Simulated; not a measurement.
# Relaxation around Te on the O site in MgO

Te on the O site in MgO, a crystal with space group Fm3̄m: neutral, in a supercell of 54 atoms. The atoms were relaxed with r²SCAN.

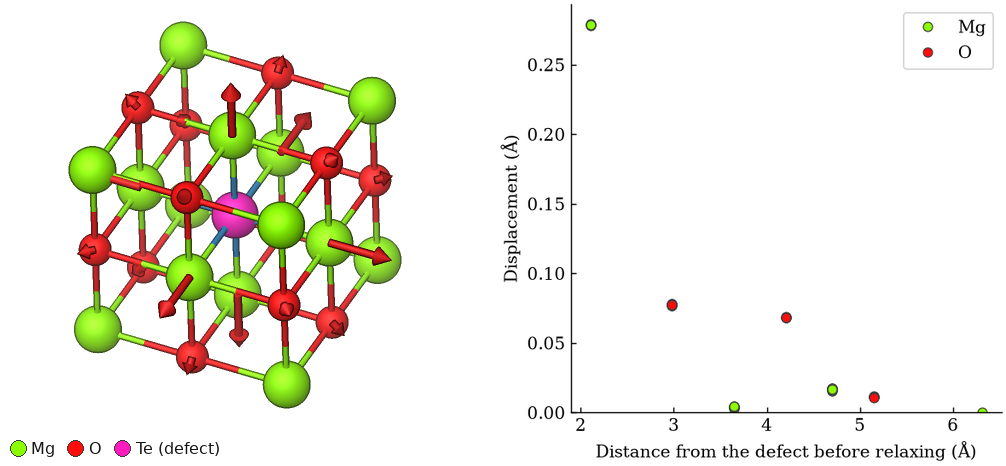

Left: the surroundings of the defect before relaxing, with arrows 5 times as long as the displacements. Right: how far each other atom moves.

The nearest neighbours of the Te atom are six Mg. Their distance from it grows from 2.10 to 2.38 Å on average. The largest displacement of another atom is 0.28 Å; beyond 4.5 Å, half the shortest distance between a defect and its periodic image, no atom moves by more than 0.02 Å.

Measured cost: 81 s on 4 threads of Arm Neoverse V1, shared host (relaxation of atoms, r2SCAN, Mg27TeO26, 54 atoms, k-mesh 1×1×1, cutoff 500 eV).
